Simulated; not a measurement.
# AlHO (singlet): wave-function methods side by side at distance Al1–H3 = 4.168 Å, 6-31G

How much of the correlation energy of AlHO (singlet) does each wave-function method recover here?

Program: an electronic-structure code, Gaussian basis. Level of theory: 6-31G, core rule «outside noble gas», up to 6 orbitals frozen. These are calculated values, not measurements.

To be run: UHF; CCSD(T) on RHF; CCSD(T) on UHF; BCCD(T) on RHF; CISD; CCSDT(Q) on RHF; CCSDT(Q) on UHF; CISDTQ; CCSDTQ on RHF; CASSCF and MRCISD+Q, 2 electrons in 2 orbitals; CASSCF and NEVPT2, 2 electrons in 2 orbitals; CASSCF and MRCISD+Q, 10 electrons in 9 orbitals; CASSCF and NEVPT2, 10 electrons in 9 orbitals; Full CI.

24 further runs of the same task are left out: 6 for a known fault of the program, 2 for a mislabelled method, 9 that didn't finish, 7 set aside as unsound or not needed.

## 1. What is computed

The geometry derives from a PBE0/def2-TZVP stationary point (not a proven minimum). One bond is set to the value named and the two fragments are kept rigid.

3 atoms, charge 0, spin multiplicity 1.

Atoms are counted from 1 here; the program's logs count them from 0.

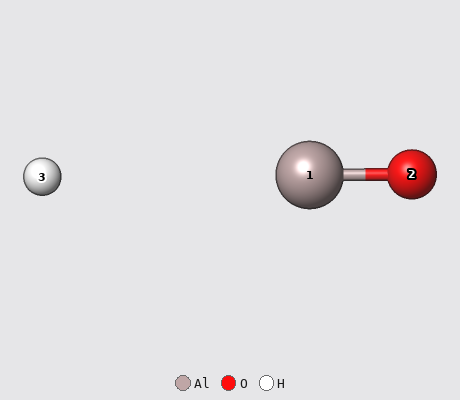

The structure; aluminium light grey, oxygen red, hydrogen white; atoms are numbered from 1 in the order of the file.

As a file:

```
Al    0.0000    0.0000   -0.8581
O     0.0000    0.0000   -2.4518
H     0.0000    0.0000    3.3099
```

In the tables R marks a restricted determinant and U an unrestricted one; 'valence' is the active space of 10 electrons in 9 orbitals; 'pair' is the active space of 2 electrons in 2 orbitals; energies count from the table's Hartree-Fock row.

## 2. UHF

in.yaml

```yaml
crystal:
  periodic: [false, false, false]
  atoms:
    - {symbol: Al, position_ang: [0.000000, 0.000000, -0.858084]}
    - {symbol: O, position_ang: [0.000000, 0.000000, -2.451832]}
    - {symbol: H, position_ang: [0.000000, 0.000000, 3.309916]}
basis:
  gaussian: {orbitals: 6-31G}
magnetization: {spin_polarized: true, initial_magnetization: 0}
hamiltonian: {xc: hf}
output: {orbitals: {seedname: orbitals}}
```

Command:

```
dft run in.yaml --threads 1 --pin off --events-out ev --progress --plain --max-ram 2393MiB
```

The log of the run:

```text
Functional definition: HF
  name "HF"
  cite "Fock, Z. Phys. 61, 126 (1930) doi:10.1007/BF01340294"
  parent pbe
  exchange = exact_x
  correlation = 0
249 factors; integrals over basis functions are off by at most 1.3e-4 eV
mean field evaluation 1: about -8614.0120 eV, gradient 4.1e1 eV
mean field evaluation 2: about -8614.0189 eV, gradient 4.1e1 eV
mean field evaluation 4: about -8623.2991 eV, gradient 1.5e1 eV
mean field evaluation 8: about -8626.4726 eV, gradient 8.2e-1 eV
mean field evaluation 16: about -8626.4824 eV, gradient 5.1e-3 eV
mean field evaluation 32: about -8630.8416 eV, gradient 6.9e-4 eV
mean field evaluation 64: about -8614.0120 eV, gradient 4.1e1 eV
mean field evaluation 96: about -8630.8843 eV, gradient 6.0e-2 eV
mean field evaluation 128: about -8630.6984 eV, gradient 2.2e0 eV
mean field evaluation 160: about -8628.2696 eV, gradient 1.8e1 eV
mean field evaluation 192: about -8625.0357 eV, gradient 1.9e1 eV
mean field evaluation 224: about -8630.6882 eV, gradient 2.0e0 eV
mean field evaluation 256: about -8625.3710 eV, gradient 6.8e0 eV
mean field evaluation 288: about -8626.4527 eV, gradient 8.7e-1 eV
mean field evaluation 320: about -8629.8358 eV, gradient 5.5e0 eV
mean field -8630.96514582 eV, -317.1821188308 hartree, gradient 3.7e-6 eV, S^2 1.162735; 10 other end points of the search recorded, 0 dependent functions left out
reference -8630.96514582 eV, -317.1821188308 hartree; 11, 11 occupied and 13, 13 virtual orbitals, 249 factors
Total energy: -8630.96514582 eV, -317.1821188308 hartree
```

Wall time 0.63 s (1 thread of Arm Neoverse V1, shared host).

From the report: ⟨S²⟩ of the determinant 1.163 (pure singlet: 0.00). The determinant is far from a pure spin state, so its energy mixes those of several spin states (harmless only where they are near-degenerate, as at dissociation).

The unrestricted solution breaks the spin symmetry, so the restricted determinant is unstable here.

## 3. CCSD(T) on RHF

in.yaml, as its differences from that of step 2:

```diff
@@ -8,4 +8,3 @@
   gaussian: {orbitals: 6-31G}
-magnetization: {spin_polarized: true, initial_magnetization: 0}
-hamiltonian: {xc: hf}
-output: {orbitals: {seedname: orbitals}}
+magnetization: {spin_polarized: false}
+correlation: {method: ccsd_t, electrons: outside_noble_gas}
```

The command is unchanged.

The log of the run, shortened:

```text
Functional definition: HF
  name "HF"
  cite "Fock, Z. Phys. 61, 126 (1930) doi:10.1007/BF01340294"
  parent pbe
[...]
249 factors; integrals over basis functions are off by at most 1.3e-4 eV
[...]
mean field -8626.48241458 eV, -317.0173814962 hartree, gradient 2.0e-6 eV, S^2 0.000000; 7 other end points of the search recorded, 0 dependent functions left out; unrestricted orbitals would lower it
[...]
determinant -8626.48241458 eV, -317.0173814962 hartree, with singles and doubles -8634.17175916 eV, -317.2999596974 hartree
determinant -8625.09292168 eV, -316.9663185737 hartree, with singles and doubles -8633.60692618 eV, -317.2792024680 hartree
determinant -8623.03016454 eV, -316.8905136470 hartree, with no singles and doubles
determinant -8612.01636090 eV, -316.4857638286 hartree, with no singles and doubles
unrestricted determinant -8630.96514582 eV, -317.1821188308 hartree, S^2 1.1627
6 core orbitals not correlated: weight in the atoms' cores, before any rotation towards them, 1.000 or more for the frozen orbitals, at most 0.000 for the correlated occupied ones
reference -8626.48241458 eV, -317.0173814962 hartree; 5, 5 occupied and 13, 13 virtual orbitals, 249 factors
second order -7.50634820 eV of doubles, -0.00000000 eV of singles
cycle   1  -5.97735691 eV  change   -9.1e-1 eV  update   1.8e-1
[...]
cycle  20  -8.29939697 eV  change    3.9e-6 eV  update   8.9e-7
perturbative correction -1.05533122 eV, -0.0387827071 hartree
WARN: the results are in doubt because among natural orbitals full CI differs from the method by +0.196 eV
Total energy: -8635.83714278 eV, -317.3611614164 hartree
In doubt: among natural orbitals full CI differs from the method by +0.196 eV
```

It took 1.2 s on 1 thread of Arm Neoverse V1, shared host.

From the report: correlation -9.3547 eV; T1 0.055; largest double amplitude 0.78. The program marks this result as in doubt; its last lines say why.

## 4. CCSD(T) on UHF

in.yaml, as its differences from that of step 3:

```diff
@@ -8,3 +8,3 @@
   gaussian: {orbitals: 6-31G}
-magnetization: {spin_polarized: false}
+magnetization: {spin_polarized: true, initial_magnetization: 0}
 correlation: {method: ccsd_t, electrons: outside_noble_gas}
```

The command is unchanged.

The log of the run, shortened:

```text
Functional definition: HF
  name "HF"
  cite "Fock, Z. Phys. 61, 126 (1930) doi:10.1007/BF01340294"
  parent pbe
[...]
249 factors; integrals over basis functions are off by at most 1.3e-4 eV
[...]
mean field -8630.96514582 eV, -317.1821188308 hartree, gradient 5.2e-6 eV, S^2 1.162735; 18 other end points of the search recorded, 0 dependent functions left out
determinant -8630.96514582 eV, -317.1821188308 hartree, with singles and doubles -8634.78109812 eV, -317.3223524911 hartree
determinant -8630.88328959 eV, -317.1791106698 hartree, with singles and doubles -8634.37335272 eV, -317.3073681241 hartree
determinant -8630.84159697 eV, -317.1775784939 hartree, with singles and doubles -8635.35820014 eV, -317.3435605990 hartree
determinant -8628.15478800 eV, -317.0788400856 hartree, with singles and doubles -8630.91527716 eV, -317.1802861911 hartree
determinant -8627.72473605 eV, -317.0630359681 hartree, with singles and doubles -8630.84793559 eV, -317.1778114341 hartree
determinant -8626.48241458 eV, -317.0173814962 hartree, with singles and doubles -8634.17175982 eV, -317.2999597214 hartree
determinant -8630.96514582 eV, -317.1821188308 hartree, with singles and doubles -8635.34023838 eV, -317.3429005165 hartree
determinant -8630.84159697 eV, -317.1775784939 hartree, with singles and doubles -8635.38653661 eV, -317.3446019452 hartree
6 core orbitals not correlated: weight in the atoms' cores, before any rotation towards them, 1.000 or more for the frozen orbitals, at most 0.000 for the correlated occupied ones
reference -8630.84159697 eV, -317.1775784939 hartree; 5, 5 occupied and 13, 13 virtual orbitals, 249 factors
second order -3.56910808 eV of doubles, -0.00000000 eV of singles
cycle   1  -4.54494160 eV  change   -2.0e-6 eV  update   3.3e-6
perturbative correction -0.13060605 eV, -0.0047996837 hartree
Total energy: -8635.51714461 eV, -317.3494017008 hartree
```

Run time: 3 s. Hardware: 1 thread of Arm Neoverse V1, shared host.

From the report: ⟨S²⟩ of the determinant 1.035 (pure singlet: 0.00); correlation -4.6755 eV; T1 0.112; largest double amplitude 0.12. The determinant is far from a pure spin state, so its energy mixes those of several spin states (harmless only where they are near-degenerate, as at dissociation).

## 5. BCCD(T) on RHF

in.yaml, as its differences from that of step 4:

```diff
@@ -8,3 +8,3 @@
   gaussian: {orbitals: 6-31G}
-magnetization: {spin_polarized: true, initial_magnetization: 0}
-correlation: {method: ccsd_t, electrons: outside_noble_gas}
+magnetization: {spin_polarized: false}
+correlation: {method: bccd_t, electrons: outside_noble_gas}
```

Launched as before.

The log of the run, shortened:

```text
Functional definition: HF
  name "HF"
  cite "Fock, Z. Phys. 61, 126 (1930) doi:10.1007/BF01340294"
  parent pbe
[...]
249 factors; integrals over basis functions are off by at most 1.3e-4 eV
[...]
mean field -8626.48241458 eV, -317.0173814962 hartree, gradient 2.0e-6 eV, S^2 0.000000; 7 other end points of the search recorded, 0 dependent functions left out; unrestricted orbitals would lower it
[...]
determinant -8626.48241458 eV, -317.0173814962 hartree, with singles and doubles -8634.17175916 eV, -317.2999596974 hartree
determinant -8625.09292168 eV, -316.9663185737 hartree, with singles and doubles -8633.60692618 eV, -317.2792024680 hartree
determinant -8623.03016454 eV, -316.8905136470 hartree, with no singles and doubles
determinant -8612.01636090 eV, -316.4857638286 hartree, with no singles and doubles
unrestricted determinant -8630.96514582 eV, -317.1821188308 hartree, S^2 1.1627
6 core orbitals not correlated: weight in the atoms' cores, before any rotation towards them, 1.000 or more for the frozen orbitals, at most 0.000 for the correlated occupied ones
reference -8626.48241458 eV, -317.0173814962 hartree; 5, 5 occupied and 13, 13 virtual orbitals, 249 factors
second order -7.50634820 eV of doubles, -0.00000000 eV of singles
cycle   1  -6.04046083 eV  change   -9.7e-1 eV  update   1.8e-1
[...]
cycle  22  -8.20162794 eV  change   -1.2e-6 eV  update   6.3e-7
perturbative correction -1.19144157 eV, -0.0437846702 hartree
WARN: the results are in doubt because among natural orbitals full CI differs from the method by +0.230 eV
Total energy: -8635.87548410 eV, -317.3625704340 hartree
In doubt: among natural orbitals full CI differs from the method by +0.230 eV
```

It took 1.3 s on 1 thread of Arm Neoverse V1, shared host.

From the report: correlation -9.3931 eV; largest double amplitude 0.78. The program marks this result as in doubt; its last lines say why.

## 6. CISD

in.yaml, as its differences from that of step 5:

```diff
@@ -8,3 +8,2 @@
   gaussian: {orbitals: 6-31G}
-magnetization: {spin_polarized: false}
-correlation: {method: bccd_t, electrons: outside_noble_gas}
+correlation: {active_space: {ras: {orbitals: [5, 0, 13], electrons: 10, max_holes: 2, max_particles: 2}, fixed_orbitals: true}}
```

The command is unchanged.

The log of the run:

```text
Functional definition: HF
  name "HF"
  cite "Fock, Z. Phys. 61, 126 (1930) doi:10.1007/BF01340294"
  parent pbe
  exchange = exact_x
  correlation = 0
249 factors; integrals over basis functions are off by at most 1.3e-4 eV
mean field evaluation 1: about -8614.0120 eV, gradient 5.7e1 eV
mean field evaluation 2: about -8614.0189 eV, gradient 5.7e1 eV
mean field evaluation 4: about -8623.2991 eV, gradient 2.1e1 eV
mean field evaluation 8: about -8626.4726 eV, gradient 1.2e0 eV
mean field evaluation 16: about -8626.4824 eV, gradient 1.7e-6 eV
mean field evaluation 32: about -8602.2831 eV, gradient 5.8e1 eV
mean field evaluation 64: about -8621.2389 eV, gradient 1.2e1 eV
mean field -8626.48241458 eV, -317.0173814962 hartree, gradient 2.0e-6 eV, S^2 0.000000; 6 other end points of the search recorded, 0 dependent functions left out
reference -8626.48241458 eV, -317.0173814962 hartree; 11, 11 occupied and 13, 13 virtual orbitals, 249 factors
state -8633.34942678 eV, -317.2697395398 hartree
Total energy: -8633.34942678 eV, -317.2697395398 hartree
```

It took 0.69 s on 1 thread of Arm Neoverse V1, shared host.

From the report: 1,764 determinants.

## 7. CCSDT(Q) on RHF

in.yaml, as its differences from that of step 6:

```diff
@@ -8,2 +8,3 @@
   gaussian: {orbitals: 6-31G}
-correlation: {active_space: {ras: {orbitals: [5, 0, 13], electrons: 10, max_holes: 2, max_particles: 2}, fixed_orbitals: true}}
+magnetization: {spin_polarized: false}
+correlation: {method: ccsdt_q, electrons: outside_noble_gas}
```

The command is unchanged.

The log of the run, shortened:

```text
Functional definition: HF
  name "HF"
  cite "Fock, Z. Phys. 61, 126 (1930) doi:10.1007/BF01340294"
  parent pbe
[...]
440 factors; integrals over basis functions are off by at most 7.8e-8 eV
[...]
mean field -8626.48253006 eV, -317.0173857397 hartree, gradient 2.0e-6 eV, S^2 0.000000; 7 other end points of the search recorded, 0 dependent functions left out; unrestricted orbitals would lower it
[...]
determinant -8626.48253006 eV, -317.0173857397 hartree, with singles and doubles -8634.17192080 eV, -317.2999656376 hartree
determinant -8625.09302343 eV, -316.9663223130 hartree, with singles and doubles -8633.60708247 eV, -317.2792082116 hartree
determinant -8623.03028391 eV, -316.8905180338 hartree, with no singles and doubles
determinant -8612.01650374 eV, -316.4857690780 hartree, with no singles and doubles
unrestricted determinant -8630.96526116 eV, -317.1821230692 hartree, S^2 1.1627
6 core orbitals not correlated: weight in the atoms' cores, before any rotation towards them, 1.000 or more for the frozen orbitals, at most 0.000 for the correlated occupied ones
reference -8626.48253006 eV, -317.0173857397 hartree; 5, 5 occupied and 13, 13 virtual orbitals, 440 factors
second order -7.50641844 eV of doubles, -0.00000000 eV of singles
cycle   1  -5.97740424 eV  change   -9.1e-1 eV  update   1.8e-1
[...]
cycle  30  -9.06600660 eV  change    1.7e-7 eV  update   5.4e-8
perturbative correction -0.23186062 eV, -0.0085207205 hartree
WARN: these amplitudes may be one of several solutions (largest doubles amplitude 0.88, level shift 7.63 eV)
Total energy: -8635.78039727 eV, -317.3590760576 hartree
```

It took 2.7 s on 1 thread of Arm Neoverse V1, shared host.

From the report: correlation -9.2979 eV; T1 0.062; largest double amplitude 0.88. The report flags that the cluster equations may have other roots.

## 8. CCSDT(Q) on UHF

in.yaml, as its differences from that of step 7:

```diff
@@ -8,3 +8,3 @@
   gaussian: {orbitals: 6-31G}
-magnetization: {spin_polarized: false}
+magnetization: {spin_polarized: true, initial_magnetization: 0}
 correlation: {method: ccsdt_q, electrons: outside_noble_gas}
```

Same command.

The log of the run, shortened:

```text
Functional definition: HF
  name "HF"
  cite "Fock, Z. Phys. 61, 126 (1930) doi:10.1007/BF01340294"
  parent pbe
[...]
440 factors; integrals over basis functions are off by at most 7.8e-8 eV
[...]
mean field -8630.96526116 eV, -317.1821230692 hartree, gradient 5.5e-6 eV, S^2 1.162740; 18 other end points of the search recorded, 0 dependent functions left out
determinant -8630.96526116 eV, -317.1821230692 hartree, with singles and doubles -8634.78127296 eV, -317.3223589163 hartree
determinant -8630.88339666 eV, -317.1791146043 hartree, with singles and doubles -8634.37350249 eV, -317.3073736278 hartree
determinant -8630.84171920 eV, -317.1775829861 hartree, with singles and doubles -8635.35835939 eV, -317.3435664515 hartree
determinant -8628.15492763 eV, -317.0788452168 hartree, with singles and doubles -8630.91545487 eV, -317.1802927217 hartree
determinant -8627.72489613 eV, -317.0630418509 hartree, with singles and doubles -8630.84812913 eV, -317.1778185465 hartree
determinant -8626.48253006 eV, -317.0173857397 hartree, with singles and doubles -8634.17192088 eV, -317.2999656403 hartree
determinant -8630.96526116 eV, -317.1821230692 hartree, with singles and doubles -8635.34039612 eV, -317.3429063134 hartree
determinant -8630.84171920 eV, -317.1775829861 hartree, with singles and doubles -8635.38669562 eV, -317.3446077887 hartree
6 core orbitals not correlated: weight in the atoms' cores, before any rotation towards them, 1.000 or more for the frozen orbitals, at most 0.000 for the correlated occupied ones
reference -8630.84171920 eV, -317.1775829861 hartree; 5, 5 occupied and 13, 13 virtual orbitals, 440 factors
second order -3.56916169 eV of doubles, -0.00000000 eV of singles
cycle   1  -3.66836838 eV  change   -9.9e-2 eV  update   1.3e-1
[...]
cycle  46  -4.76404759 eV  change    4.3e-7 eV  update   1.8e-7
perturbative correction -0.06213511 eV, -0.0022834231 hartree
Total energy: -8635.66790191 eV, -317.3549419291 hartree
```

Wall time 8 s (1 thread of Arm Neoverse V1, shared host).

From the report: ⟨S²⟩ of the determinant 1.035 (pure singlet: 0.00); correlation -4.8262 eV; T1 0.122; largest double amplitude 0.14. The determinant is far from a pure spin state, so its energy mixes those of several spin states (harmless only where they are near-degenerate, as at dissociation).

## 9. CISDTQ

in.yaml, as its differences from that of step 8:

```diff
@@ -8,3 +8,2 @@
   gaussian: {orbitals: 6-31G}
-magnetization: {spin_polarized: true, initial_magnetization: 0}
-correlation: {method: ccsdt_q, electrons: outside_noble_gas}
+correlation: {active_space: {ras: {orbitals: [5, 0, 13], electrons: 10, max_holes: 4, max_particles: 4}, fixed_orbitals: true}}
```

Same command.

The log of the run:

```text
Functional definition: HF
  name "HF"
  cite "Fock, Z. Phys. 61, 126 (1930) doi:10.1007/BF01340294"
  parent pbe
  exchange = exact_x
  correlation = 0
249 factors; integrals over basis functions are off by at most 1.3e-4 eV
mean field evaluation 1: about -8614.0120 eV, gradient 5.7e1 eV
mean field evaluation 2: about -8614.0189 eV, gradient 5.7e1 eV
mean field evaluation 4: about -8623.2991 eV, gradient 2.1e1 eV
mean field evaluation 8: about -8626.4726 eV, gradient 1.2e0 eV
mean field evaluation 16: about -8626.4824 eV, gradient 1.7e-6 eV
mean field evaluation 32: about -8602.2831 eV, gradient 5.8e1 eV
mean field evaluation 64: about -8621.2389 eV, gradient 1.2e1 eV
mean field -8626.48241458 eV, -317.0173814962 hartree, gradient 2.0e-6 eV, S^2 0.000000; 6 other end points of the search recorded, 0 dependent functions left out
reference -8626.48241458 eV, -317.0173814962 hartree; 11, 11 occupied and 13, 13 virtual orbitals, 249 factors
state -8635.38942688 eV, -317.3447081605 hartree
Total energy: -8635.38942688 eV, -317.3447081605 hartree
```

Run time: 4 s. Hardware: 1 thread of Arm Neoverse V1, shared host.

From the report: 276,306 determinants.

## 10. CCSDTQ on RHF

in.yaml, as its differences from that of step 9:

```diff
@@ -8,2 +8,3 @@
   gaussian: {orbitals: 6-31G}
-correlation: {active_space: {ras: {orbitals: [5, 0, 13], electrons: 10, max_holes: 4, max_particles: 4}, fixed_orbitals: true}}
+magnetization: {spin_polarized: false}
+correlation: {method: ccsdtq, electrons: outside_noble_gas}
```

The command is unchanged.

The log of the run, shortened:

```text
Functional definition: HF
  name "HF"
  cite "Fock, Z. Phys. 61, 126 (1930) doi:10.1007/BF01340294"
  parent pbe
[...]
440 factors; integrals over basis functions are off by at most 7.8e-8 eV
[...]
mean field -8626.48253006 eV, -317.0173857397 hartree, gradient 2.0e-6 eV, S^2 0.000000; 7 other end points of the search recorded, 0 dependent functions left out; unrestricted orbitals would lower it
[...]
determinant -8626.48253006 eV, -317.0173857397 hartree, with singles and doubles -8634.17192080 eV, -317.2999656376 hartree
determinant -8625.09302343 eV, -316.9663223130 hartree, with singles and doubles -8633.60708247 eV, -317.2792082116 hartree
determinant -8623.03028391 eV, -316.8905180338 hartree, with no singles and doubles
determinant -8612.01650374 eV, -316.4857690780 hartree, with no singles and doubles
unrestricted determinant -8630.96526116 eV, -317.1821230692 hartree, S^2 1.1627
6 core orbitals not correlated: weight in the atoms' cores, before any rotation towards them, 1.000 or more for the frozen orbitals, at most 0.000 for the correlated occupied ones
reference -8626.48253006 eV, -317.0173857397 hartree; 5, 5 occupied and 13, 13 virtual orbitals, 440 factors
second order -7.50641844 eV of doubles, -0.00000000 eV of singles
cycle   1  -5.97740355 eV  change   -9.1e-1 eV  update   1.8e-1
[...]
cycle  30  -9.16627633 eV  change    5.6e-7 eV  update   2.3e-7
WARN: these amplitudes may be one of several solutions (largest doubles amplitude 0.89, level shift 7.63 eV)
Total energy: -8635.64880638 eV, -317.3542401816 hartree
```

It took 19 s on 1 thread of Arm Neoverse V1, shared host.

From the report: correlation -9.1663 eV; T1 0.060; largest double amplitude 0.89. The report flags that the cluster equations may have other roots.

[end of part 1 of 2]
